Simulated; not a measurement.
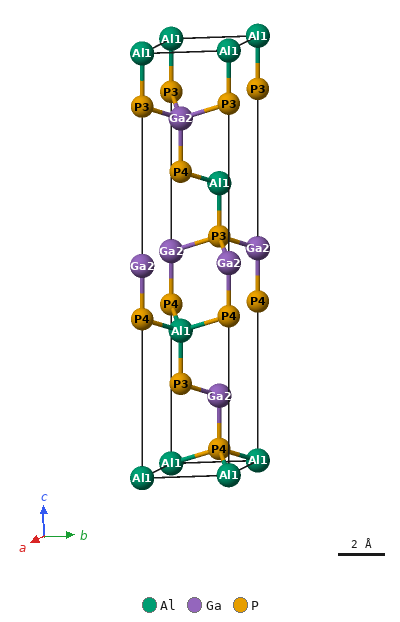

**Figure 1.** The input geometry (ball-and-stick view of the cell 3 times as large as that of the calculation, set on its symmetry axes, seen slightly off an axis; atoms are numbered from 1 in the order of the input). Near neighbours in the crystal (not all of them lie inside the picture): Al has 4 P at 2.38 Å; Ga has 4 P at 2.39 Å; P has 1 Al at 2.38 Å and 3 Ga at 2.39 Å; P has 3 Al at 2.38 Å and 1 Ga at 2.39 Å.

# AlGaP₂: single-point calculation

System: AlGaP₂ (4 atoms in the cell).
Method: DFT PBE, scalar-relativistic, plane waves, PAW, no spin polarisation.

The structure was made by swapping elements on the sites of another compound; it need not be a known phase. It belongs to a series of runs on one base structure; here: band edges sought over the zone. Figures and captions count atoms from 1; the log counts them from 0 in places.

### Output
```
basis.fft_grid_basis auto: the FFT boxes are laid along the combinations [[1, 0, -1], [0, 1, -1], [0, 0, 1]] of the cell's own vectors, 3.895, 3.895 and 6.745 Å long. The dense box has 27×27×48 points. Along the cell's own vectors, as sized, it would have 48×48×48, 3.16 times as many. Of the 6 symmetry operations that the crystal satisfies within crystal.symmetry.tolerance (time reversal apart; of a slab, those that keep its plane) the dense box along the cell's own vectors carries 6, and the one as laid loses 4 of those. basis.fft_grid_basis: typed keeps the cell's own vectors: state it where this run's energies or levels are differenced outside the engine with another run's, or held beside a run that keeps those vectors.
Engine: dft, aarch64-unknown-linux-gnu
Pseudopotentials: kind: paw
Pseudopotential: Al, paw, valence charge 3, recommended cutoff 420 eV (normal), Al.paw
Pseudopotential: Ga, paw, valence charge 13, recommended cutoff 420 eV (normal), Ga.paw
Pseudopotential: P, paw, valence charge 5, recommended cutoff 420 eV (normal), P.paw
Functional definition: PBE
  parameter kappa = 0.804
  parameter beta = 0.06672455060314922
  exchange = pbe_x(kappa = kappa, mu = beta*pi^2/3)
  correlation = pbe_c(beta = beta)
Crystal: 4 atoms, lattice volume = 83.531 Å³
Basis set: ecut = 420 eV, 1665 PW (Γ), FFT grids on a1−a3, a2−a3, a3, exchange–correlation on 54×54×96 points (8 copies of the dense FFT grid, shifted against one another)
Bands: 17, of which v1, the nominal top of the filled ones, is band 13 counted from 1 (12 counted from 0)
Symmetry: 6 space group operations
Space group: R3m (ITA 160), of the structure as read, at distance tolerance 4.4e-5 Å
k-points: 189 of 1728 (time reversal used)
Non-local potential: Al, projectors of the file, l = 0: 2, l = 1: 2, l = 2: 1
Non-local potential: Ga, projectors of the file, l = 0: 2, l = 1: 2, l = 2: 3, l = 3: 1
Non-local potential: P, projectors of the file, l = 0: 2, l = 1: 2, l = 2: 2
PAW form: soft (Blöchl's): semilocal exchange-correlation on the pseudo side does not see the compensation charge
PAW one-centre angular grid: Al, 110 points (default); XC on 64 Gauss nodes
PAW one-centre angular grid: Ga, 590 points (default); XC on 64 Gauss nodes
PAW one-centre angular grid: P, 110 points (default); XC on 64 Gauss nodes
Initial density: read from a saved state, or passed on in memory by an earlier SCF of this step, an earlier step, the calling program or the single point that the run made first
Initial wavefunctions: pseudopotential atomic-orbital guess
Functional: x = pbe(κ = 0.804, μ = 0.2195149727645171), c = pbe(β = 0.06672455060314922)
iter 1 solved again at ethr=3.85e-7 eV; its pass at ethr=3.10e-3 eV (dr2=1.00e-4 eV) is discarded
SCF iter   1: F=—  HF=-5833.994835 eV  |F-HF|=—  |Δ(HF+E_count)|=         —  Δρ=1.50e-6  dr2=1.05e-9  ethr=3.85e-7  ⟨swp⟩=3.2  Hψ=29276  notcnv=0
eigensolver tolerance schedule: the retry pair's looser diagonalisation over-reported the residual by 95373.16 of it (diagonalisation noise at an unbounded share of the residual, at the tolerance the schedule requests for it); recorded, not acted on — ethr = c·dr2/N_el stays at c = 1.0e-1
preconditioner: auto → none  [insulator: Δε(μ)=1.619 eV  Ē_g=12.162 eV  σ=0.020 eV  W_gap=1.00  n_scr=16 (ndim 8)  ℏωp=20.7 eV  f_vac=0.000  D(μ)=0.00/eV (n_scr^D=0)  ε∞_Penn≈3.9]
SCF iter   2: F=—  HF=-5833.994835 eV  |F-HF|=—  |Δ(HF+E_count)|=   2.25e-7  Δρ=1.27e-6  dr2=1.16e-9  ethr=4.04e-12  ⟨swp⟩=8.3  Hψ=17873  notcnv=0
SCF iter   3: F=-5833.994835 eV  HF=-5833.994835 eV  |F-HF|=2.55e-10  |Δ(HF+E_count)|=  7.35e-10  Δρ=5.02e-7  dr2=1.82e-10  ethr=4.04e-12  ⟨swp⟩=1.7  Hψ=9606  notcnv=0
SCF 1 converged in 3 iterations: F = -5833.994835 eV  dr2 = 1.82e-10
  greatest PAW one-centre occupation: 0.994 electrons in one spin orbital (limit 2), on the Ga atom at site 1 (counted from 0), in its partial waves of l = 2
NSCF: frozen V_eff on 32 k-points
NSCF: frozen V_eff on 32 k-points
NSCF: frozen V_eff on 32 k-points
NSCF: frozen V_eff on 32 k-points
NSCF: frozen V_eff on 32 k-points
NSCF: frozen V_eff on 2 k-points
NSCF: frozen V_eff on 8 k-points
NSCF: frozen V_eff on 18 k-points
NSCF: frozen V_eff on 12 k-points
NSCF: frozen V_eff on 4 k-points
NSCF: frozen V_eff on 10 k-points
NSCF: frozen V_eff on 10 k-points
NSCF: frozen V_eff on 4 k-points
NSCF: frozen V_eff on 4 k-points
NSCF: frozen V_eff on 10 k-points
NSCF: frozen V_eff on 4 k-points
NSCF: frozen V_eff on 10 k-points
NSCF: frozen V_eff on 9 k-points
NSCF: frozen V_eff on 8 k-points
NSCF: frozen V_eff on 3 k-points
SCF converged after 3 iterations
Free energy (F): -5833.994835 eV
Harris-Foulkes:  -5833.994835 eV  (|F-HF|=2.55e-10)
Internal energy: -5833.994835 eV  (E = F + TS)
E sigma→0 (E₀):  -5833.994835 eV
Fermi energy:    6.567423 eV
--- Per-component energies (eV) ---
  E_band       = -68.047040
  E_kinetic    = 278.452286
  E_local      = -2666.280786  (includes V_loc(G=0)·N_el)
  E_nonlocal   = 503.394045
  E_hartree    = 1227.662691
  E_xc         = -231.508241
  E_vxc        = -208.025784  (∫ρ·V_xc dr)
  E_paw        = -3595.544401  (= ΣΔE_a)
  E_vpaw       = -430.911558  (= ΣTr[D̂ρ^β])
  E_aug_tail   = -0.000096  (compensation charges beyond the density's cutoff)
  E_ewald      = -1350.170332
  E_smearing   = -0.000000  (= −TS)
  E_closure    = -0.000000  (closes the sum)
  Σ components = -5833.994835   (vs F -5833.994835, Δ=0.00e0)
--- Forces (eV/Å), atoms counted from 1 ---
  atom   1  Al     0.00000000    -0.00000000     0.00152159
  atom   2  Ga     0.00000000     0.00000000    -0.00200642
  atom   3  P     -0.00000000    -0.00000000     0.00146851
  atom   4  P      0.00000000     0.00000000    -0.00098489
  max |Σ_I F_I| component: 1.20e-6 eV/Å
--- Stress (GPa, compression-positive) ---
        0.012101       0.000000       0.000000
        0.000000       0.012101       0.000000
        0.000000       0.000000       0.006829
  P = ⅓ Tr σ = 0.0103 GPa (0.103 kbar)
--- Band table (eV; the first three rows and the last of 189) ---
  k-point 0: bands = ["-8.5660", "-8.5174", "-8.5174", "-8.4411", "-8.4411", "-6.0789", "-4.2555", "-0.1895", "4.8146", "4.8146", "5.7316", "5.7581", "5.7581", "7.5000", "8.5094", "9.9500", "9.9500"]
  k-point 1: bands = ["-8.5658", "-8.5193", "-8.5152", "-8.4423", "-8.4408", "-6.0041", "-4.2070", "-0.1314", "4.3055", "4.7291", "5.1129", "5.5987", "5.6341", "8.0457", "8.9172", "9.8316", "10.1867"]
  k-point 2: bands = ["-8.5672", "-8.5224", "-8.5091", "-8.4455", "-8.4398", "-5.7837", "-4.0704", "0.0234", "3.3305", "3.9958", "4.5206", "5.2251", "5.3281", "8.6260", "9.2925", "9.7052", "10.5773"]
  k-point 188: bands = ["-8.5669", "-8.5175", "-8.5175", "-8.4410", "-8.4410", "-5.5563", "-5.1848", "1.9964", "2.5766", "5.0598", "5.0598", "5.3615", "5.3615", "8.0380", "8.7207", "10.5957", "10.5957"]
```

This output came from the following input.

### Input
```yaml
crystal:
  lattice:
    - [1.9473183423, 1.1242847691, 6.3588934311]
    - [-1.9473183423, 1.1242847691, 6.3588934311]
    - [0.0, -2.2485695383, 6.3588934311]
  atoms:
    - { symbol: Al, position: [0.9998232379, 0.9998232379, 0.9998232379] }
    - { symbol: Ga, position: [0.5000926615, 0.5000926615, 0.5000926615] }
    - { symbol: P, position: [0.1247365049, 0.1247365049, 0.1247365049] }
    - { symbol: P, position: [0.6253485955, 0.6253485955, 0.6253485955] }
basis:
  ecutwfc: 420
kpoints:
  mp_grid: { grid: [12, 12, 12] }
  band_path: { path: [VBM, CBM], npoints: 2 }
hamiltonian:
  xc: pbe
scf:
  occupations: { method: gaussian, width: 0.02 }
output:
  forces: true
  stress: true
  eigenvalues: true
checkpoint:
  read: start.run
  write: ck
  compress: false
  write_wavefunctions: false
  write_every: 100000
```

Launch command:
```bash
dft run input.yaml --threads 1 --pin off --max-ram 2560MiB --backend cpu --events-out ev --progress --plain --runs-dir out
```

### Key numbers

```csv
quantity,value
outcome,converged
space group (tolerance 0.01 Å),R3m (160)
electrons treated,26
free energy,−5833.9948 eV
Fermi energy,6.567 eV
gap on the k-point mesh,1.62 eV
gap on the band path,1.61 eV
pressure,0.01 GPa
largest force (length of the vector),0.002 eV/Å
hardware,"1 thread of Arm Neoverse V1, 24 GiB of memory available, shared host"
wall time,49 s
peak memory,0.54 GiB
```
